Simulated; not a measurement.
# Y_Zn (0) in a 72-atom cell of ZnO (P6_3mc)

Wanted: the geometry of Y_Zn at charge 0 in ZnO (P6_3mc), and the states that it brings. We take a cell of 72 host atoms with 1 Zn taken out and 1 Y put in.

Program: an electronic-structure code. Level of theory: plane-wave PAW DFT, r2SCAN; relaxation and single points of a defect supercell. Results are calculated unless marked as measured.

### 1. The starting structure

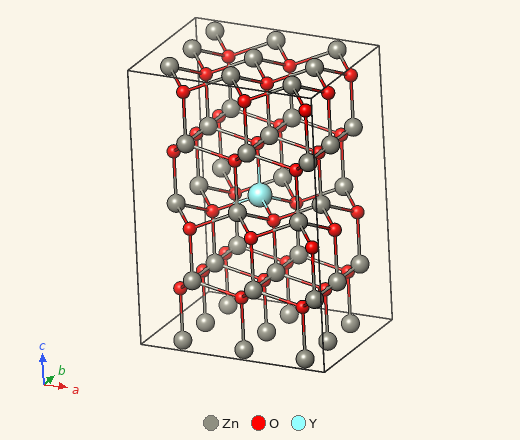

Start, viewed from a free direction; zinc grey, oxygen red, yttrium light teal. Some periodic images of atoms are drawn too.

The cell holds 72 atoms: 35 Zn, 36 O and 1 Y. Its edges and angles: a = 9.705 Å, b = 9.705 Å, c = 10.424 Å, α = 90.0°, β = 90.0°, γ = 120.0°. It derives from ZnO (space group P6_3mc). Nearest the centre at fractional (0.444, 0.556, 0.500): Y38 at 0.00 Å, O11 at 1.97 Å, O43 at 1.97 Å, O35 at 1.97 Å, O40 at 1.98 Å, Zn9 at 3.21 Å, Zn41 at 3.21 Å, Zn13 at 3.21 Å.

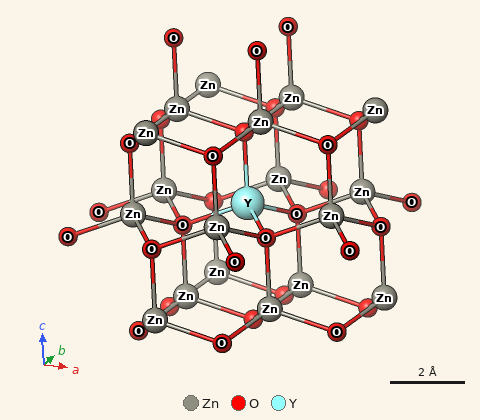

The atoms within 5 Å of the centre.

The host's dielectric constants go in as inputs: (5.30, 5.30, 5.34) for the electrons alone, (10.07, 10.07, 10.93) with the ions, from a response run on this crystal (DFPT, PBEsol) at that run's own cell.

The cell's shortest repeat is 9.7 Å.

The run is spin-polarised, with the moment locked to 1 μB.

### 2. Relaxation, r2SCAN

Random displacements of about 0.05 Å break the site symmetry at the start, so that the relaxation can reach a distorted minimum if there is one. Forces are taken at one point at (¼, ¼, ¼). The electron count is odd, so at least one spin is unpaired; this run locks the moment at 1 μB.

q0_M1.relax/input.yaml reads:

```yaml
crystal:
  lattice:
    - [9.70468648, 0.0, 0.0]
    - [-4.85234324, 8.40450503, 0.0]
    - [0.0, 0.0, 10.424417]
  atoms:
    - { symbol: Zn, position: [0.22222222, 0.11111111, 0.25020876] }
    - { symbol: Zn, position: [0.11111111, 0.22222222, 0.00020876] }
    - { symbol: O, position: [0.22222222, 0.11111111, 0.43994624] }
    - { symbol: O, position: [0.11111111, 0.22222222, 0.18994624] }
    - { symbol: Zn, position: [0.22222222, 0.11111111, 0.75020876] }
    - { symbol: Zn, position: [0.11111111, 0.22222222, 0.50020876] }
    - { symbol: O, position: [0.22222222, 0.11111111, 0.93994624] }
    - { symbol: O, position: [0.11111111, 0.22222222, 0.68994624] }
    - { symbol: Zn, position: [0.22222222, 0.44444444, 0.25020876] }
    - { symbol: Zn, position: [0.11111111, 0.55555556, 0.00020876] }
    - { symbol: O, position: [0.22222222, 0.44444444, 0.43994624] }
    - { symbol: O, position: [0.11111111, 0.55555556, 0.18994624] }
    - { symbol: Zn, position: [0.22222222, 0.44444444, 0.75020876] }
    - { symbol: Zn, position: [0.11111111, 0.55555556, 0.50020876] }
    - { symbol: O, position: [0.22222222, 0.44444444, 0.93994624] }
    - { symbol: O, position: [0.11111111, 0.55555556, 0.68994624] }
    - { symbol: Zn, position: [0.22222222, 0.77777778, 0.25020876] }
    - { symbol: Zn, position: [0.11111111, 0.88888889, 0.00020876] }
    - { symbol: O, position: [0.22222222, 0.77777778, 0.43994624] }
    - { symbol: O, position: [0.11111111, 0.88888889, 0.18994624] }
    - { symbol: Zn, position: [0.22222222, 0.77777778, 0.75020876] }
    - { symbol: Zn, position: [0.11111111, 0.88888889, 0.50020876] }
    - { symbol: O, position: [0.22222222, 0.77777778, 0.93994624] }
    - { symbol: O, position: [0.11111111, 0.88888889, 0.68994624] }
    - { symbol: Zn, position: [0.55555556, 0.11111111, 0.25020876] }
    - { symbol: Zn, position: [0.44444444, 0.22222222, 0.00020876] }
    - { symbol: O, position: [0.55555556, 0.11111111, 0.43994624] }
    - { symbol: O, position: [0.44444444, 0.22222222, 0.18994624] }
    - { symbol: Zn, position: [0.55555556, 0.11111111, 0.75020876] }
    - { symbol: Zn, position: [0.44444444, 0.22222222, 0.50020876] }
    - { symbol: O, position: [0.55555556, 0.11111111, 0.93994624] }
    - { symbol: O, position: [0.44444444, 0.22222222, 0.68994624] }
    - { symbol: Zn, position: [0.55555556, 0.44444444, 0.25020876] }
    - { symbol: Zn, position: [0.44444444, 0.55555556, 0.00020876] }
    - { symbol: O, position: [0.55555556, 0.44444444, 0.43994624] }
    - { symbol: O, position: [0.44444444, 0.55555556, 0.18994624] }
    - { symbol: Zn, position: [0.55555556, 0.44444444, 0.75020876] }
    - { symbol: "Y", position: [0.44444444, 0.55555556, 0.50020876] }
    - { symbol: O, position: [0.55555556, 0.44444444, 0.93994624] }
    - { symbol: O, position: [0.44444444, 0.55555556, 0.68994624] }
    - { symbol: Zn, position: [0.55555556, 0.77777778, 0.25020876] }
    - { symbol: Zn, position: [0.44444444, 0.88888889, 0.00020876] }
    - { symbol: O, position: [0.55555556, 0.77777778, 0.43994624] }
    - { symbol: O, position: [0.44444444, 0.88888889, 0.18994624] }
    - { symbol: Zn, position: [0.55555556, 0.77777778, 0.75020876] }
    - { symbol: Zn, position: [0.44444444, 0.88888889, 0.50020876] }
    - { symbol: O, position: [0.55555556, 0.77777778, 0.93994624] }
    - { symbol: O, position: [0.44444444, 0.88888889, 0.68994624] }
    - { symbol: Zn, position: [0.88888889, 0.11111111, 0.25020876] }
    - { symbol: Zn, position: [0.77777778, 0.22222222, 0.00020876] }
    - { symbol: O, position: [0.88888889, 0.11111111, 0.43994624] }
    - { symbol: O, position: [0.77777778, 0.22222222, 0.18994624] }
    - { symbol: Zn, position: [0.88888889, 0.11111111, 0.75020876] }
    - { symbol: Zn, position: [0.77777778, 0.22222222, 0.50020876] }
    - { symbol: O, position: [0.88888889, 0.11111111, 0.93994624] }
    - { symbol: O, position: [0.77777778, 0.22222222, 0.68994624] }
    - { symbol: Zn, position: [0.88888889, 0.44444444, 0.25020876] }
    - { symbol: Zn, position: [0.77777778, 0.55555556, 0.00020876] }
    - { symbol: O, position: [0.88888889, 0.44444444, 0.43994624] }
    - { symbol: O, position: [0.77777778, 0.55555556, 0.18994624] }
    - { symbol: Zn, position: [0.88888889, 0.44444444, 0.75020876] }
    - { symbol: Zn, position: [0.77777778, 0.55555556, 0.50020876] }
    - { symbol: O, position: [0.88888889, 0.44444444, 0.93994624] }
    - { symbol: O, position: [0.77777778, 0.55555556, 0.68994624] }
    - { symbol: Zn, position: [0.88888889, 0.77777778, 0.25020876] }
    - { symbol: Zn, position: [0.77777778, 0.88888889, 0.00020876] }
    - { symbol: O, position: [0.88888889, 0.77777778, 0.43994624] }
    - { symbol: O, position: [0.77777778, 0.88888889, 0.18994624] }
    - { symbol: Zn, position: [0.88888889, 0.77777778, 0.75020876] }
    - { symbol: Zn, position: [0.77777778, 0.88888889, 0.50020876] }
    - { symbol: O, position: [0.88888889, 0.77777778, 0.93994624] }
    - { symbol: O, position: [0.77777778, 0.88888889, 0.68994624] }
  host:
    repeats: [3, 3, 2]
    atoms:
      - { symbol: Zn, position: [0.66666667, 0.33333333, 0.50041752] }
      - { symbol: Zn, position: [0.33333333, 0.66666667, 0.00041752] }
      - { symbol: O, position: [0.66666667, 0.33333333, 0.87989248] }
      - { symbol: O, position: [0.33333333, 0.66666667, 0.37989248] }
basis:
  ecutwfc: 500
  xc_grid: 2
hamiltonian:
  xc: r2scan
  pseudopotentials: { kind: paw, paw: { folder: soft_1 } }
kpoints:
  mp_grid: { grid: [1, 1, 1], shift: [0.25, 0.25, 0.25] }
magnetization:
  spin_polarized: true
  initial_magnetization: 1
  spin_locking: { lock_magnetization: hard }
scf:
  occupations: { method: fixed }
  max_iter: 60
output:
  forces: true
  charged_corrections:
    epsilon: [5.3, 5.3, 5.34]
    static_epsilon: [10.07, 10.07, 10.93]
    defect_position: [0.444444, 0.555556, 0.500209]
relax:
  f_tol: 0.02
  max_steps: 80
  random_displacement: { amplitude: 0.05, seed: 9780 }
checkpoint:
  write: "../q0_M1.relax.run"
  compress: false
  write_wavefunctions: true
  write_every: 100000
```

Run with:

```
$ dft run input.yaml --threads 4 --pin off --max-ram 15073MiB --backend cpu --events-out ev --progress --plain --runs-dir out
```

Numbers of over 12 decimals in the logs are rounded to 6 here.

Output:

```text
[... repeated set-up lines and file paths are left out, and long positions are rounded to six places ...]
Warning: This run holds its total moment fixed (magnetization.spin_locking.lock_magnetization: hard) and mixes its density by anderson or broyden (scf.mixing.algorithm, typed or taken by auto). [...]
Engine: dft, aarch64-unknown-linux-gnu
Pseudopotentials: kind: paw
Pseudopotential: Zn, paw, valence charge 12, recommended cutoff 500 eV (meta_gga), soft_1/Zn.paw
Pseudopotential: O, paw, valence charge 6, recommended cutoff 500 eV (meta_gga), soft_1/O.paw
Pseudopotential: Y, paw, valence charge 11, recommended cutoff 500 eV (meta_gga), soft_1/Y.paw
Functional definition: r2SCAN
  parameter k0 = 0.174
  parameter k1 = 0.065
  parameter a1 = 4.9479
  exchange = r2scan_x(k0 = k0, k1 = k1, a1 = a1)
  correlation = r2scan_c
Crystal: 72 atoms, lattice volume = 850.248 Å³
Basis set: ecut = 500 eV, 21561 PW (Γ), exchange–correlation on 144×144×160 points (8 copies of the dense FFT grid, shifted against one another)
Bands: 396, of which v1, the nominal top of the filled ones, is band 324 counted from 1 (323 counted from 0)
Symmetry: 1 space group operations
k-points: 1
Non-local potential: Zn, projectors of the file, l = 0: 2, l = 1: 2, l = 2: 3, l = 3: 1
Non-local potential: O, projectors of the file, l = 0: 2, l = 1: 2, l = 2: 1
Non-local potential: Y, projectors of the file, l = 0: 3, l = 1: 2, l = 2: 2, l = 3: 1
PAW form: soft (Blöchl's): semilocal exchange-correlation on the pseudo side does not see the compensation charge
PAW frozen core: Zn, regenerated for the run's functional (the file was generated under x = pbe(κ = 0.804, μ = 0.219515), c = pbe(β = 0.066725))
PAW frozen core: O, regenerated for the run's functional (the file was generated under x = pbe(κ = 0.804, μ = 0.219515), c = pbe(β = 0.066725))
PAW frozen core: Y, regenerated for the run's functional (the file was generated under x = pbe(κ = 0.804, μ = 0.219515), c = pbe(β = 0.066725))
PAW one-centre angular grid: Zn, 590 points (default); XC on 160 Gauss nodes
PAW one-centre angular grid: O, 302 points (default); XC on 160 Gauss nodes
PAW one-centre angular grid: Y, 590 points (default); XC on 160 Gauss nodes
Initial density: superposition of atomic densities (chi_scale 0.1, normalization cell, long waves kept (reshape's long-wave potential 0.14 eV rms))
Starting moments: Σ|m| = 1 μB on 72 of 72 sites
Initial wavefunctions: pseudopotential atomic-orbital guess
Functional: x = r2scan, c = r2scan; τ floored in thin density (d = 2e-4 eV/Å³)
SCF iter   1: F=—  HF=-140770.401610 eV  |F-HF|=—  |Δ(HF+E_count)|=         —  Δρ=6.21e-2 (↑5.97e-2 ↓6.21e-2)  dr2=6.90e1  dr2_τ=4.85e-1  dr2_m=1.48e-2  M=1.000 μB ∫|m|=1.000 μB  β_m=1.20  ethr=3.10e-3  ⟨swp⟩=4.0  Hψ=2870  notcnv=0  defer=138
preconditioner: auto → Resta (q_TF=auto, 2.607 Å⁻¹)  ε∞=5.8  [insulator: Δε(μ)=0.790 eV  Ē_g=14.789 eV  n_scr=242 (ndim 8)  ℏωp=32.3 eV  f_vac=0.000  ε∞_Penn≈5.8]
spin=Collinear: Resta preconditioning applied to the charge; magnetization (m = ρ↑ − ρ↓) channel mixes plain (no charge-response kernel on spin).
SCF iter   2: F=—  HF=-140755.613706 eV  |F-HF|=—  |Δ(HF+E_count)|=    1.48e1  Δρ=3.26e-2 (↑3.26e-2 ↓3.24e-2)  dr2=2.30e1  dr2_τ=8.88e-2  dr2_m=2.69e-4  M=1.000 μB ∫|m|=1.029 μB  β_m=1.20  ethr=3.10e-3  ⟨swp⟩=2.0  Hψ=1439  notcnv=0  defer=137  κ⁻¹=1.0e0(r=1)
SCF iter   3: F=—  HF=-140752.833331 eV  |F-HF|=—  |Δ(HF+E_count)|=    2.78e0  Δρ=8.98e-3 (↑8.89e-3 ↓8.98e-3)  dr2=2.99e0  dr2_τ=1.51e-2  dr2_m=6.82e-4  M=1.000 μB ∫|m|=1.043 μB  β_m=1.20  ethr=3.10e-3  ⟨swp⟩=2.5  Hψ=1377  notcnv=0  defer=138  κ⁻¹=1.8e-2(r=2)
SCF iter   4: F=—  HF=-140752.289850 eV  |F-HF|=—  |Δ(HF+E_count)|=   5.43e-1  Δρ=4.38e-3 (↑4.24e-3 ↓4.38e-3)  dr2=4.98e-1  dr2_τ=6.69e-3  dr2_m=7.11e-4  M=1.000 μB ∫|m|=1.049 μB  β_m=1.20  ethr=4.62e-4  ⟨swp⟩=2.0  Hψ=1372  notcnv=0  defer=141  κ⁻¹=9.1e-3(r=3)
SCF iter   5: F=—  HF=-140752.588025 eV  |F-HF|=—  |Δ(HF+E_count)|=   2.98e-1  Δρ=3.69e-3 (↑3.69e-3 ↓3.63e-3)  dr2=1.98e-1  dr2_τ=1.70e-3  dr2_m=3.85e-5  M=1.000 μB ∫|m|=1.050 μB  β_m=1.20  ethr=7.70e-5  ⟨swp⟩=2.0  Hψ=1309  notcnv=0  defer=141  κ⁻¹=7.2e-4(r=4)
SCF iter   6: F=—  HF=-140752.662549 eV  |F-HF|=—  |Δ(HF+E_count)|=   7.45e-2  Δρ=8.69e-4 (↑6.57e-4 ↓8.69e-4)  dr2=1.73e-2  dr2_τ=1.79e-4  dr2_m=2.53e-4  M=1.000 μB ∫|m|=1.047 μB  β_m=1.20  ethr=3.07e-5  ⟨swp⟩=3.0  Hψ=1310  notcnv=0  defer=141  κ⁻¹=1.6e-4(r=5)
SCF iter   7: F=—  HF=-140752.654467 eV  |F-HF|=—  |Δ(HF+E_count)|=   8.08e-3  Δρ=5.31e-4 (↑5.31e-4 ↓4.95e-4)  dr2=5.00e-3  dr2_τ=5.32e-5  dr2_m=2.85e-5  M=1.000 μB ∫|m|=1.049 μB  β_m=1.20  ethr=2.67e-6  ⟨swp⟩=2.0  Hψ=1233  notcnv=0  defer=141  κ⁻¹=7.0e-5(r=6)
SCF iter   8: F=—  HF=-140752.656412 eV  |F-HF|=—  |Δ(HF+E_count)|=   1.95e-3  Δρ=3.52e-4 (↑3.52e-4 ↓3.22e-4)  dr2=1.12e-3  dr2_τ=1.44e-5  dr2_m=7.09e-6  M=1.000 μB ∫|m|=1.048 μB  β_m=1.20  ethr=7.73e-7  ⟨swp⟩=2.0  Hψ=1479  notcnv=0  defer=141  κ⁻¹=1.3e-5(r=7)
SCF iter   9: F=—  HF=-140752.662351 eV  |F-HF|=—  |Δ(HF+E_count)|=   5.94e-3  Δρ=2.86e-4 (↑2.71e-4 ↓2.86e-4)  dr2=9.69e-4  dr2_τ=4.78e-6  dr2_m=8.86e-7  M=1.000 μB ∫|m|=1.048 μB  β_m=1.20  ethr=1.73e-7  ⟨swp⟩=2.0  Hψ=1307  notcnv=0  defer=141  κ⁻¹=4.1e-6(r=8)
[...]
relax step   3: F+E_penalty+E_count = -140755.01054200 eV  Δ(F+E_penalty+E_count) = -5.631e-1 eV  max|allowed force component| = 9.420e-2 eV/Å  Δτ_max = 0.0761 Å  (8 SCF iters, dr2 threshold 5.93e-5 eV, accepted)
relax step   4: F+E_penalty+E_count = -140755.02008483 eV  Δ(F+E_penalty+E_count) = -9.543e-3 eV  max|allowed force component| = 5.925e-2 eV/Å  Δτ_max = 0.0162 Å  (9 SCF iters, dr2 threshold 5.55e-7 eV, accepted)
relax step   5: F+E_penalty+E_count = -140755.02081774 eV  Δ(F+E_penalty+E_count) = -7.329e-4 eV  max|allowed force component| = 2.268e-2 eV/Å  Δτ_max = 0.0176 Å  (9 SCF iters, accepted)
[...]
relax step   6: F+E_penalty+E_count = -140755.02092362 eV  Δ(F+E_penalty+E_count) = -1.059e-4 eV  max|allowed force component| = 4.704e-3 eV/Å  Δτ_max = 0.0029 Å  (7 SCF iters, accepted)
NSCF: frozen V_eff on 1 k-points
the band table was solved once a step of the walk had ended and its energy, with any forces and stress, was formed, with the checks that follow a solve (3125 applications of the Hamiltonian). They found nothing against the state; [...]
iter 1 solved again at ethr=1.97e-12 eV; its pass at ethr=3.10e-3 eV (dr2=1.27e-8 eV) is discarded
SCF iter   1: F=—  HF=-140755.020924 eV  |F-HF|=—  |Δ(HF+E_count)|=         —  Δρ=8.35e-7 (↑8.01e-7 ↓8.35e-7)  dr2=1.27e-8  dr2_τ=1.80e-10  dr2_m=4.21e-10  M=1.000 μB ∫|m|=1.046 μB  β_m=1.20  ethr=1.97e-12  ⟨swp⟩=2.0  Hψ=2798  notcnv=0
SCF iter   2: F=-140755.020924 eV  HF=-140755.020924 eV  |F-HF|=9.87e-9  |Δ(HF+E_count)|=   1.01e-8  Δρ=5.64e-7 (↑5.64e-7 ↓5.51e-7)  dr2=7.10e-9  dr2_τ=5.76e-11  dr2_m=1.79e-11  M=1.000 μB ∫|m|=1.046 μB  ethr=1.96e-12  ⟨swp⟩=2.0  Hψ=1447  notcnv=0
SCF 7 converged in 2 iterations: F = -140755.020924 eV  dr2 = 7.10e-9
NSCF: frozen V_eff on 1 k-points
the band table was solved once a step of the walk had ended and its energy, with any forces and stress, was formed, with the checks that follow a solve (2238 applications of the Hamiltonian). They found nothing against the state; [...]
SCF converged after 2 iterations
Stability not checked: this state was not tested for a lower state beside it, because the mixer in use, unlike msr1, does not test its closes by its own steps (another_mixer; see scf.mixing.algorithm and scf.lower_state_search)
Magnetization: 1.0000 μB (324.0000 up, 323.0000 down)
Absolute magnetization: 1.0596 μB (∫|ρ↑−ρ↓|, with the PAW one-centre terms)
Spin contamination: 0.0002 ħ² per cell (⟨S²⟩ above its minimum at these occupations)
Per-site moments (μB) at R_I (Å): [(0.00181823, 0.809102), (0.00174529, 0.809355), (0.011427, 0.810597), [... 69 left out ...]
Free energy (F): -140755.020924 eV
Harris-Foulkes:  -140755.020924 eV  (|F-HF|=9.87e-9)
Internal energy: -140755.020924 eV  (E = F + TS)
E sigma→0 (E₀):  -140755.020924 eV
Fermi energy:    9.738759 (↑ 9.738759, ↓ 6.950068) eV
--- Per-component energies (eV) ---
  E_band       = 834.023911
  E_kinetic    = 11529.948576
  E_local      = -78723.555002  (includes V_loc(G=0)·N_el)
  E_nonlocal   = 31004.251199
  E_hartree    = 29711.251932
  E_xc         = -5158.326131
  E_vxc        = -5678.273628  (∫ρ·V_xc dr)
  E_paw        = -75916.366780  (= ΣΔE_a)
  E_vpaw       = -17054.688343  (= ΣTr[D̂ρ^β])
  E_aug_tail   = 0.011593  (compensation charges beyond the density's cutoff)
  E_vtau       = 333.825728  (kinetic-family band-sum trace: ∫τ·v_τ [+ j·A + Jᵃ·Aᵃ] dr)
  E_ewald      = -53194.540888
  E_core_change = -7.695423  (= ΣΔE_core)
  E_smearing   = -0.000000  (= −TS)
  E_closure    = -0.000000  (closes the sum)
  Σ components = -140755.020924   (vs F -140755.020924, Δ=0.00e0)
--- Forces (eV/Å), atoms counted from 1 ---
  atom   1  Zn     0.00016810     0.00078494    -0.00009831
  atom   2  Zn    -0.00025303    -0.00070656     0.00077890
  [... 6 atoms left out ...]
  atom   9  Zn     0.00046132    -0.00027154     0.00199137
  [... 1 atom left out ...]
  atom  11  O      0.00228119    -0.00229344     0.00011140
  [... 1 atom left out ...]
  atom  13  Zn    -0.00185208    -0.00109686     0.00187202
  [... 19 atoms left out ...]
  atom  33  Zn    -0.00040662     0.00015148     0.00052989
  [... 1 atom left out ...]
  atom  35  O     -0.00122706    -0.00004295    -0.00143434
  [... 2 atoms left out ...]
  atom  38  Y     -0.00471057    -0.00020677    -0.00238221
  [... 1 atom left out ...]
  atom  40  O     -0.00076600     0.00208352    -0.00134125
  atom  41  Zn    -0.00017349     0.00228472    -0.00069887
  [... 1 atom left out ...]
  atom  43  O      0.00286775     0.00166899     0.00338993
  [... 1 atom left out ...]
  atom  45  Zn     0.00007878     0.00175411     0.00059214
  [... 27 atoms left out ...]
  max |Σ_I F_I| component: 2.71e-2 eV/Å
--- Band table (eV) ---
  k-point 0 ↑: bands = ["-34.7468", "-14.8808", "-14.8750", "-14.7528", [... 388 left out ...] "17.6429", "17.7308", "17.8050", "17.9762"]
  k-point 0 ↓: bands = ["-34.7445", "-14.8762", "-14.8704", "-14.7481", [... 388 left out ...] "17.6773", "17.7623", "17.8376", "18.0088"]
--- Relaxed structure (6 steps of the walk, 6 accepted, 0 SCFs on fresh bases) ---
  F+E_penalty+E_count = -140755.02092362 eV   max|allowed force component| = 4.704e-3 eV/Å
  atoms:
    - { symbol: Zn, position: [0.221679, 0.109716, 0.249447] }
    - { symbol: Zn, position: [0.109688, 0.218852, -0.001492] }
    [... 6 atoms left out ...]
    - { symbol: Zn, position: [0.212655, 0.439238, 0.241800] }
    [... 1 atom left out ...]
    - { symbol: O, position: [0.202611, 0.434376, 0.433814] }
    [... 1 atom left out ...]
    - { symbol: Zn, position: [0.218126, 0.441988, 0.758205] }
    [... 19 atoms left out ...]
    - { symbol: Zn, position: [0.560235, 0.439138, 0.241764] }
    [... 1 atom left out ...]
    - { symbol: O, position: [0.565435, 0.434199, 0.434037] }
    [... 2 atoms left out ...]
    - { symbol: Y, position: [0.444207, 0.554592, 0.492923] }
    [... 1 atom left out ...]
    - { symbol: O, position: [0.444308, 0.554958, 0.699412] }
    - { symbol: Zn, position: [0.559983, 0.786392, 0.241781] }
    [... 1 atom left out ...]
    - { symbol: O, position: [0.564837, 0.796292, 0.433841] }
    [... 1 atom left out ...]
    - { symbol: Zn, position: [0.557336, 0.781160, 0.758238] }
    [... 27 atoms left out ...]
```

It took 9.5 min on 4 threads of Arm Neoverse V1, shared host; peak memory 5.2 GiB; 38 min of CPU time.

(Continued in part 2 of 2.)

[Logs are printed without paths, hosts, clocks, repeated set-up lines and the standing remarks that a program may print on its own settings, such as how far it seeks lower states.]

[Hosts, paths, dates, database ids (printed as entryN), source tags and the programs' standing remarks are cut or masked in the printed files.]

[A defect's name tells the site on which it was built; relaxed atoms can leave that site.]

[For some hosts the program warned that the k-mesh of the response run may be too coarse for force constants and the static dielectric constant; such warnings are not shown here.]
